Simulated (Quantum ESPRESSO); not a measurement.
# O K ELNES/XANES of LiLuO2 (R-3m) from DFT, part 2 of 3

Aim: the near-edge shape at the O K edge of LiLuO2 (R-3m), and what the core hole does to it.

Quantum ESPRESSO 7.5; X-ray absorption near-edge structure, plane-wave PAW LDA, one-electron final states by a Lanczos continued fraction.

So far. Step 2 (Ground state of the crystal): The mesh shows a gap of 4.70 eV, so the hole is first treated in a charged cell, without the excited electron. Step 3 (Spectrum without a core hole, O atom 2): Main maxima below 24 eV (height): 3.0 eV (1.96), 7.4 eV (2.23), 8.6 eV (2.37), 14.1 eV (0.50) and 22.0 eV (0.81). A K edge sees empty p states on the absorber.

## Step 6: The atom with a core hole

Level of this step: all-electron atom with a core hole and its PAW potential, LDA, scalar-relativistic (Quantum ESPRESSO).

The final state has one core electron fewer, so a PAW data set is made for an atom with that hole.

O.lda-n-kjpaw-1sch.ld1.in

```
&input
   title='O', zed=8., rel=1, iswitch=3, dft='PZ',
   config='1s1 2s2 2p5'
/
&inputp
   file_pseudopw='O.lda-n-kjpaw-1sch.UPF', author='',
   lpaw=.true.,
   pseudotype=3,
   lloc=-1,
   rcloc=1.1,
   which_augfun='PSQ',
   rmatch_augfun_nc=.true.,
   nlcc=.true.,
   new_core_ps=.true.,
   rcore=0.7,
   tm=.true.,
   zval=7,
   lgipaw_reconstruction=.true., use_paw_as_gipaw=.true.
/
4
2S  1  0  2.00  0.00  1.00  1.30  0.0
2S  1  0  0.00  1.00  1.00  1.30  0.0
2P  2  1  5.00  0.00  0.90  1.35  0.0
2P  2  1  0.00  0.05  0.90  1.35  0.0
```

Launch:

```console
> ld1.x < O.lda-n-kjpaw-1sch.ld1.in > O.lda-n-kjpaw-1sch.ld1.out
```

The log of the run:

```text
     [... banner and references ...]
PAW data will be used for GIPAW calculation
     --------------------------- All-electron run ----------------------------

     O
     scalar relativistic calculation

     atomic number is  8.00
     dft =PZ   lsd =0 sic =0 latt =0  beta=0.20 tr2=1.0E-14
     Exchange-correlation= PZ
                           (   1   1   0   0   0   0   0)
     mesh =1095 r(mesh) =  99.04343 a.u. xmin = -7.00 dx = 0.01250
     1 Ry =  13.60569312 eV, c = 137.03599908

     n l     nl                  e(Ry)          e(Ha)          e(eV)
     1 0     1S 1( 1.00)       -41.9355       -20.9678      -570.5619
     2 0     2S 1( 2.00)        -1.9275        -0.9637       -26.2246
     2 1     2P 1( 5.00)        -0.8665        -0.4332       -11.7888

     final scf error:  4.0E-15 reached in  24 iterations

     Etot =    -110.050736 Ry,     -55.025368 Ha,   -1497.316544 eV

     Ekin =     109.503055 Ry,      54.751527 Ha,    1489.864957 eV
     Encl =    -270.735536 Ry,    -135.367768 Ha,   -3683.544616 eV
     Eh   =      63.959833 Ry,      31.979916 Ha,     870.217855 eV
     Exc  =     -12.778088 Ry,      -6.389044 Ha,    -173.854739 eV

     normalization and overlap integrals

     s(1S/1S) =  1.000000  <r> =   0.1934  <r2> =    0.0503  r(max) =   0.1266
     s(1S/2S) = -0.000240
     s(2S/2S) =  1.000000  <r> =   1.0741  <r2> =    1.4086  r(max) =   0.8151
     s(2P/2P) =  1.000000  <r> =   1.0981  <r2> =    1.6070  r(max) =   0.7104

     ------------------------ End of All-electron run ------------------------

     --------------------- Generating PAW atomic setup --------------------

      Generating local potential from pseudized AE potential:
      Matching radius rcloc =   1.1000

[...]
(   1   1   0   0   0   0   0)
     mesh =1095 r(mesh) =  99.04343 a.u. xmin = -7.00 dx = 0.01250
     1 Ry =  13.60569312 eV, c = 137.03599908

     n l     nl                  e(Ry)          e(Ha)          e(eV)
[...]
final scf error:  4.0E-15 reached in  24 iterations

     Etot =    -110.050736 Ry,     -55.025368 Ha,   -1497.316544 eV

     Ekin =     109.503055 Ry,      54.751527 Ha,    1489.864957 eV
     Encl =    -270.735536 Ry,    -135.367768 Ha,   -3683.544616 eV
     Eh   =      63.959833 Ry,      31.979916 Ha,     870.217855 eV
     Exc  =     -12.778088 Ry,      -6.389044 Ha,    -173.854739 eV

     normalization and overlap integrals

     s(1S/1S) =  1.000000  <r> =   0.1934  <r2> =    0.0503  r(max) =   0.1266
     s(1S/2S) = -0.000240
     s(2S/2S) =  1.000000  <r> =   1.0741  <r2> =    1.4086  r(max) =   0.8151
     s(2P/2P) =  1.000000  <r> =   1.0981  <r2> =    1.6070  r(max) =   0.7104

     ------------------------ End of All-electron run ------------------------

     ---------------------- Testing the pseudopotential ----------------------

     O
     scalar relativistic calculation

     atomic number is  8.00   valence charge is  7.00
     dft = SLA  PZ   NOGX NOGC   lsd =0 sic =0 latt =0  beta=0.20 tr2=1.0E-14
     mesh =1095 r(mesh) =  99.04343 xmin = -7.00 dx = 0.01250

     n l     nl             e AE (Ry)        e PS (Ry)    De AE-PS (Ry)
     1 0     2S   1( 2.00)       -1.92747       -1.92748        0.00000
     2 1     2P   1( 5.00)       -0.86646       -0.86647        0.00001

     eps = 5.9E-18  iter =  4

     Etot =    -110.050736 Ry,     -55.025368 Ha,   -1497.316544 eV
     Etotps =   -50.907907 Ry,     -25.453954 Ha,    -692.637362 eV

     Ekin =      48.297585 Ry,      24.148792 Ha,     657.122117 eV
     Encl =    -128.150435 Ry,     -64.075217 Ha,   -1743.575486 eV
     Ehrt =      41.723026 Ry,      20.861513 Ha,     567.670689 eV
     Ecxc =     -12.778083 Ry,      -6.389042 Ha,    -173.854681 eV
     (Ecc =      -0.066544 Ry,      -0.033272 Ha,      -0.905381 eV)

     ---------------------- End of pseudopotential test ----------------------
```

The job ended after 0.72 s (1 MPI rank of AMD EPYC 9R45, shared host; peak memory 0.12 GiB).

Removing the core electron and adding it to the valence shell costs the free atom 530.6 eV.

## Step 7: Supercell with FCH, O atom 2

The holes are 6.3 Å apart. The excited electron is left out and a uniform background balances the charge.

scf.in

```
&control
   calculation='scf', prefix='x', pseudo_dir='../pp', outdir='tmp', tprnfor=.true.
/
&system
   ibrav=0, nat=16, ntyp=4, nbnd=56
   ecutwfc=50, ecutrho=380
   occupations='fixed'
   tot_charge=1
/
&electrons
   conv_thr=1.6e-07, electron_maxstep=120
   mixing_beta=0.5
/
ATOMIC_SPECIES
Lu 1.0 Lu.lda-spdn-kjpaw.UPF
O0 1.0 O.lda-n-kjpaw-1sch.UPF
O 1.0 O.lda-n-kjpaw.UPF
Li 1.0 Li.lda-sl-kjpaw.UPF
CELL_PARAMETERS angstrom
  0.00000000 3.78029980 5.03252647
  -3.27383566 1.89014990 -5.03252647
  -3.27383566 -1.89014990 5.03252647
ATOMIC_POSITIONS crystal
Lu   0.50000000 0.50000000 0.50000000
Lu   0.00000000 0.50000000 0.00000000
Lu   0.50000000 0.00000000 0.00000000
Lu   0.00000000 0.00000000 0.50000000
O0   0.75611300 0.24388700 0.75611300
O    0.25611300 0.24388700 0.25611300
O    0.75611300 0.74388700 0.25611300
O    0.25611300 0.74388700 0.75611300
O    0.24388700 0.75611300 0.24388700
O    0.74388700 0.75611300 0.74388700
O    0.24388700 0.25611300 0.74388700
O    0.74388700 0.25611300 0.24388700
Li   0.00000000 0.00000000 0.00000000
Li   0.50000000 0.00000000 0.50000000
Li   0.00000000 0.50000000 0.50000000
Li   0.50000000 0.50000000 0.00000000
K_POINTS automatic
4 4 4 0 0 0
```

Launch:

```console
> OMP_NUM_THREADS=1 mpirun --oversubscribe --bind-to none -np 4 pw.x -nk 4 -in scf.in > scf.out
```

The log of the run:

```text
     [... banner and references ...]
[banner, memory and clock lines left out]
using ibrav=0 with symmetry is DISCOURAGED, use correct ibrav instead

     G-vector sticks info

     bravais-lattice index     =            0
     lattice parameter (alat)  =      11.8943  a.u.
     unit-cell volume          =    1260.9186 (a.u.)^3
     number of atoms/cell      =           16
     number of atomic types    =            4
     number of electrons       =       104.00
     number of Kohn-Sham states=           56
     kinetic-energy cutoff     =      50.0000  Ry
     charge density cutoff     =     380.0000  Ry
     scf convergence threshold =      1.6E-07
     mixing beta               =       0.5000
     number of iterations used =            8  plain     mixing
     Exchange-correlation= SLA  PZ   NOGX NOGC
                           (   1   1   0   0   0   0   0)

     celldm(1)=  11.894320  celldm(2)=   0.000000  celldm(3)=   0.000000
     celldm(4)=   0.000000  celldm(5)=   0.000000  celldm(6)=   0.000000

     crystal axes: (cart. coord. in units of alat)
               a(1) = (   0.000000   0.600600   0.799549 )
               a(2) = (  -0.520135   0.300300  -0.799549 )
               a(3) = (  -0.520135  -0.300300   0.799549 )

     reciprocal axes: (cart. coord. in units 2 pi/alat)
               b(1) = ( -0.000000  1.110001  0.416901 )
               b(2) = ( -0.961289  0.555000 -0.416901 )
               b(3) = ( -0.961289 -0.555000  0.416901 )

     PseudoPot. #1 for Lu:     Pseudo is Projector augmented-wave + core cor, Zval = 11.0

     ../pp/O.lda-n-kjpaw-1sch.UPF
     Pseudo is Projector augmented-wave + core cor, Zval =  7.0
     Shape of augmentation charge: PSQ
[...]
iteration # 15     ecut=    50.00 Ry     beta= 0.50
     Davidson diagonalization with overlap
     ethr =  4.59E-10,  avg # of iterations = 12.9

     End of self-consistent calculation

          k =-0.0000 0.0000 0.0000 (  7503 PWs)   bands (ev):

   -46.0336 -45.9951 -45.9951 -45.3786 -35.6555 -35.6501 -35.6501 -35.0516
   -17.9599 -17.4061 -17.4061 -17.1336 -16.9202 -16.9202 -16.6737 -16.6622
   -16.6622 -16.3343 -16.1819 -16.1819 -13.5464  -9.0363  -8.5909  -8.5909
    -8.0929  -7.6644  -7.6339  -7.6339   0.0624   0.0624   0.2258   3.3030
     3.5943   3.5943   3.8561   4.8546   4.8546   5.0372   5.0473   5.0473
     5.2180   5.6700   5.6700   5.8968   5.8968   6.0632   6.0936   6.1726
     6.1726   6.5596   6.5596   6.6277  11.1547  11.2845  11.3207  11.3207

     [... bands of 12 further k-points ...]

     highest occupied, lowest unoccupied level (ev):     6.7191   11.1547

!    total energy              =   -2998.13008514 Ry
     total all-electron energy =   -117657.889698 Ry
     estimated scf accuracy    <          4.3E-09 Ry

     The total energy is the sum of the following terms:
     one-electron contribution =    -203.62226955 Ry
     hartree contribution      =     153.52129712 Ry
     xc contribution           =    -297.83055043 Ry
     ewald contribution        =    -476.72942031 Ry
     one-center paw contrib.   =   -2173.46914197 Ry

     convergence has been achieved in  15 iterations

     Forces acting on atoms (cartesian axes, Ry/au):

     atom    1 type  1   force =     0.00000000   -0.00000000   -0.00659087
     atom    2 type  1   force =    -0.07183037    0.04147128    0.04590519
     atom    3 type  1   force =    -0.00000000   -0.08294257    0.04590519
[...]
atom   15 type  4   force =    -0.00000000    0.02605164   -0.01806762
     atom   16 type  4   force =    -0.02256138   -0.01302582   -0.01806762

     Total force =     0.200496     Total SCF correction =     0.000047

     XML data file, charge density, pseudopotentials, collected wavefunctions
```

The job ended after 89 s (4 MPI ranks; peak memory 0.32 GiB; 5.9 min of CPU time).

Energy with the hole: -1600817.141 eV, cores included.

## Step 8: Spectrum with FCH, O atom 2

The Lanczos recursion gives the spectrum without computing empty bands; each polarisation needs a run of its own on the full k mesh. xe0 is set between filled and empty states, and states below it are cut. The file of filecore holds the core orbital, taken from the hole-free data set.

xspectra.in

```
&input_xspectra
   calculation='xanes_dipole', edge='K'
   prefix='x', outdir='tmp', xiabs=2, xe0=8.9369
   xonly_plot=.false., x_save_file='xanes.sav'
   xniter=3000, xcheck_conv=20, xerror=0.005
   xcoordcrys=.false., xepsilon(1)=1, xepsilon(2)=0, xepsilon(3)=0
/
&plot
   xnepoint=413, xemin=-10, xemax=45, terminator=.true., cut_occ_states=.true.
   xgamma=0.4
/
&pseudos
   filecore='../O.wfc'
/
&cut_occ
   cut_desmooth=0.1, cut_stepl=0.05, cut_stepu=0.05, cut_ierror=1e-5
/
4 4 4 0 0 0
```

xspectra_1.in, as its differences from xspectra.in of step 8:

```diff
@@ -5,3 +5,3 @@
    xniter=3000, xcheck_conv=20, xerror=0.005
-   xcoordcrys=.false., xepsilon(1)=1, xepsilon(2)=0, xepsilon(3)=0
+   xcoordcrys=.false., xepsilon(1)=0, xepsilon(2)=0, xepsilon(3)=1
 /
```

Launch:

```console
> OMP_NUM_THREADS=1 mpirun --oversubscribe --bind-to none -np 4 xspectra.x -nk 4 -in xspectra.in > xspectra.out
```

The log of the run:

```text
     [... banner and references ...]
Reading input_file

     calculation: xanes_dipole

     xepsilon  [cartesian coordinates]:   1.000000   0.000000   0.000000

     xonly_plot: FALSE
        => complete calculation: Lanczos + spectrum plot

     filecore (core-wavefunction file): ../O.wfc

     main plot parameters:
        cut_occ_states: TRUE
        gamma_mode:  constant
        -> using xgamma [eV]:  0.40
        xemin [eV]: -10.00
        xemax [eV]:  45.00
        xnepoint:  413
        xe0 [eV]:   8.936900 (energy zero read in input file)

     WARNING: variable ef_r is obsolete

                      Reading SCF save directory: x.save

     tmp/x.save/

     Exchange-correlation= PZ
                           (   1   1   0   0   0   0   0)

     G-vector sticks info

                           Getting the Fermi energy

     From SCF save directory:
        ehomo [eV]:    6.7191 (highest occupied level)
        elumo [eV]:   11.1547 (lowest occupied level)
        ef    [eV]:    6.7191

     -> ef (in eV) will be written in x_save_file

                           Energy zero of the spectrum

     -> ef will NOT be used as energy zero of the spectrum
       (because xe0 read in input file)

     G-vector sticks info

     bravais-lattice index     =            0
     lattice parameter (alat)  =      11.8943  a.u.
     unit-cell volume          =    1260.9186 (a.u.)^3
     number of atoms/cell      =           16
     number of atomic types    =            4
     number of electrons       =       104.00
     number of Kohn-Sham states=           56
     kinetic-energy cutoff     =      50.0000  Ry
     charge density cutoff     =     380.0000  Ry
     Exchange-correlation= PZ
                           (   1   1   0   0   0   0   0)

     celldm(1)=  11.894320  celldm(2)=   0.000000  celldm(3)=   0.000000
     celldm(4)=   0.000000  celldm(5)=   0.000000  celldm(6)=   0.000000

     crystal axes: (cart. coord. in units of alat)
               a(1) = (   0.000000   0.600600   0.799549 )
               a(2) = (  -0.520135   0.300300  -0.799549 )
               a(3) = (  -0.520135  -0.300300   0.799549 )

     reciprocal axes: (cart. coord. in units 2 pi/alat)
               b(1) = ( -0.000000  1.110001  0.416901 )
               b(2) = ( -0.961289  0.555000 -0.416901 )
               b(3) = ( -0.961289 -0.555000  0.416901 )

     PseudoPot. #1 for Lu:     Pseudo is Projector augmented-wave + core cor, Zval = 11.0

     ../pp/O.lda-n-kjpaw-1sch.UPF
     Pseudo is Projector augmented-wave + core cor, Zval =  7.0
     Shape of augmentation charge: PSQ
     Using radial grid of 1095 points,  4 beta functions with:
                l(1) =   0
                l(2) =   0
                l(3) =   1
                l(4) =   1
     Q(r) pseudized with 0 coefficients

     ../pp/O.lda-n-kjpaw.UPF
     Pseudo is Projector augmented-wave + core cor, Zval =  6.0
     Shape of augmentation charge: PSQ
     Using radial grid of 1095 points,  4 beta functions with:
                l(1) =   0
                l(2) =   0
                l(3) =   1
                l(4) =   1
     Q(r) pseudized with 0 coefficients

     PseudoPot. #4 for Li:     Pseudo is Projector augmented-wave, Zval =  3.0

     atomic species   valence    mass     pseudopotential
     Lu               11.00     1.00000     Lu( 1.00)
     O0                7.00     1.00000     O ( 1.00)
     O                 6.00     1.00000     O ( 1.00)
     Li                3.00     1.00000     Li( 1.00)

      6 Sym. Ops. (no inversion) found

   Cartesian axes

     site n.     atom                  positions (alat units)
         1        Lu     tau(   1) = (  -0.5201351   0.3003001   0.3997747  )
         2        Lu     tau(   2) = (  -0.2600675   0.1501501  -0.3997747  )
         3        Lu     tau(   3) = (   0.0000000   0.3003001   0.3997747  )
         4        Lu     tau(   4) = (  -0.2600675  -0.1501501   0.3997747  )
         5        O0     tau(   5) = (  -0.5201351   0.3003001   1.0140998  )
[...]
k(    3) = (  -0.4806444  -0.2775002   0.2084507), wk =   0.0312500
        k(    4) = (  -0.7209666  -0.4162502   0.3126761), wk =   0.0312500
        k(    5) = (  -0.2403222   0.1387501  -0.1042254), wk =   0.0312500
[...]
k(   62) = (  -0.9612888   1.1100006   0.1042254), wk =   0.0312500
        k(   63) = (  -1.2016109   0.9712506   0.2084507), wk =   0.0312500
        k(   64) = (  -1.4419331   0.8325005   0.3126761), wk =   0.0312500

     Dense  grid:   157817 G-vectors     FFT dimensions: (  75,  75,  75)

     Smooth grid:    60211 G-vectors     FFT dimensions: (  54,  54,  54)

     The potential is recalculated from file :
     tmp/x.save/charge-density

     Starting wfcs are  104 atomic wfcs
     Checking if some PAW data can be deallocated...

               Reading core wavefunction file for the absorbing atom

     ../O.wfc successfully read

                              Attributing the PAW radii
                     for the absorbing atom [units: Bohr radius]

        PAW proj 1: r_paw(l= 0)= 1.95  (1.5*r_cut)
        PAW proj 2: r_paw(l= 0)= 1.95  (1.5*r_cut)
        PAW proj 3: r_paw(l= 1)= 2.03  (1.5*r_cut)
        PAW proj 4: r_paw(l= 1)= 2.03  (1.5*r_cut)

        NB: The calculation will not necessary use all these r_paw values.
            - For a edge in the electric-dipole approximation,
              only the r_paw(l=1) values are used.
            - For a K edge in the electric-quadrupole approximation,
              only the r_paw(l=2) values are used.

            - For a L2 or L3 edge in the electric-quadrupole approximation,

              all projectors (s, p and d) are used.

                          Starting XANES calculation
                     in the electric dipole approximation

     Method of calculation based on the Lanczos recursion algorithm
        - STEP 1: Construction of a kpoint-dependent Lanczos basis,
          in which the Hamiltonian is tridiagonal (each 'iter'
          corresponds to the calculation of one more Lanczos vector)
        - STEP 2: Calculation of the cross-section as a continued fraction
          averaged over the k-points.

     ... Begin STEP 1 ...

        Radial transition matrix element(s) used in the calculation of the
        initial vector of the Lanczos basis (|tilde{phi}_abs> normalized)
        | For PAW proj. (l=1) #1: radial matrix element =   0.161351071
        | For PAW proj. (l=1) #2: radial matrix element =   0.207521030

NB: the    16 k-point are not all listed below because npool=  4
        |-------------------------------------------------------------
        ! k-point #     1:  (-0.0000,  0.0000,  0.0000),  0.0312,   1
        |-------------------------------------------------------------
 okvan= T
        |   Norm of the initial Lanczos vector: 0.11105492E+00
        |   Estimated error at iter     20:   1.00523606
        |   Estimated error at iter     40:   0.49656605
        |   Estimated error at iter     60:   0.20848911
        |   Estimated error at iter     80:   0.08233192
        |   Estimated error at iter    100:   0.07916624
[...]
!   => CONVERGED at iter    360 with error=  0.00399854
        |-------------------------------------------------------------
        ! k-point #     2:  (-0.2403, -0.1388,  0.1042),  0.0312,   1
        |-------------------------------------------------------------
 okvan= T
        |   Norm of the initial Lanczos vector: 0.11107640E+00
[...]
!   => CONVERGED at iter    460 with error=  0.00343294
        |-------------------------------------------------------------
     [... 13 further k-points ...]
        ! k-point #    16:  (-1.4419,  0.0000,  0.0000),  0.0312,   1
        |-------------------------------------------------------------
 okvan= T
        |   Norm of the initial Lanczos vector: 0.11106824E+00
[...]
|   Estimated error at iter    320:   0.01612154
        |   Estimated error at iter    340:   0.00841882
        |   Estimated error at iter    360:   0.01652196
        !   => CONVERGED at iter    380 with error=  0.00377129

     Results of STEP 1 successfully written in x_save_file
     x_save_file name:
     ->  xanes.sav
     x_save_file version:  2

     ... End STEP 1 ...

     ... Begin STEP 2 ...

     The spectrum is calculated using the following parameters:
        xe0 [eV]:    8.9369
        the occupied states are elimintate from the spectrum
        xemin [eV]: -10.00
        xemax [eV]:  45.00
        xnepoint:  413
        constant broadening parameter [eV]:    0.400
        Core level energy [eV]:  -543.1
         (from electron binding energy of neutral atoms in X-ray data booklet)

     Cross-section successfully written in xanes.dat

     ... End STEP 2 ...

                                END JOB XSpectra
```

The job ended after 71 s (4 MPI ranks; peak memory 0.23 GiB).

The O K spectrum, O atom 2, full core hole (charged cell) (energy from the lowest empty level; intensity scaled to a mean of 1 over the first 20 eV; the points at xe0, where the cut of filled states can leave a spike, are interpolated; polarised curves are means over the symmetry-equivalent atoms):

```
E (eV)  isotropic  ε ⊥ c  ε ∥ c
  -2.0       0.09   0.08   0.10
  -0.5       0.28   0.24   0.36
   1.0       1.61   1.50   1.85
   2.5       2.17   2.36   1.80
   4.0       1.04   1.03   1.07
   5.5       1.39   1.52   1.12
   7.0       2.35   2.22   2.61
   8.5       1.44   1.40   1.53
  10.0       0.80   0.79   0.82
  11.5       0.47   0.34   0.72
  13.0       0.33   0.33   0.34
  14.5       0.42   0.48   0.32
  16.0       0.42   0.42   0.42
  17.5       0.40   0.43   0.35
  19.0       0.64   0.73   0.46
  20.5       0.84   0.87   0.79
  22.0       1.02   1.02   1.03
  23.5       1.17   1.10   1.32
  25.0       1.40   1.61   0.99
  26.5       1.02   0.87   1.32
  28.0       0.73   0.54   1.10
  29.5       0.50   0.47   0.55
  31.0       0.42   0.38   0.51
```

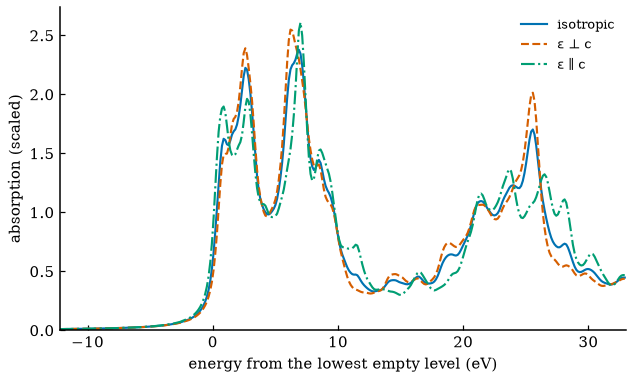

The O K edge, O atom 2, full core hole (charged cell): main maxima at 0.9, 2.6 and 6.9 eV.

Main maxima below 24 eV (height): 0.9 eV (1.62), 2.6 eV (2.22), 6.9 eV (2.38), 8.5 eV (1.44), 16.4 eV (0.46) and 21.4 eV (1.10). 

The hole costs E(hole) − E(ground) = 524.52 eV, and the lowest empty level of the hole cell lies at 11.15 eV, which puts the zero at 535.68 eV. One term is added: -8.83 eV, since the hole is spin-paired here and a spin-polarised one costs that much less in the free atom (computed apart). The photon energy is then 526.85 eV. The functional and the charged cell's background leave an error in such absolute values: in the free atom LDA prices this hole 4.1 eV below PBE (computed apart), and PBE is itself good to a few eV.

(Part 2 of 3 ends here.)

[Banner, clock and machine lines of the logs are left out without a mark of their own.]

[Logs are printed without paths, hosts, clocks, repeated set-up lines and the standing remarks that a program may print on its own settings, such as how far it seeks lower states.]

[Hosts, paths, dates, database ids (printed as entryN), source tags and the programs' standing remarks are cut or masked in the printed files.]

[Lists of maxima count a maximum above −3 eV only where it reaches 4 % of the highest in the window and stands out from its surroundings by 2 % of it (1.5 % where it reaches 55 %); shoulders and weaker maxima are passed over, and of the rest the first, up to two pre-edge ones and the few strongest are named.]
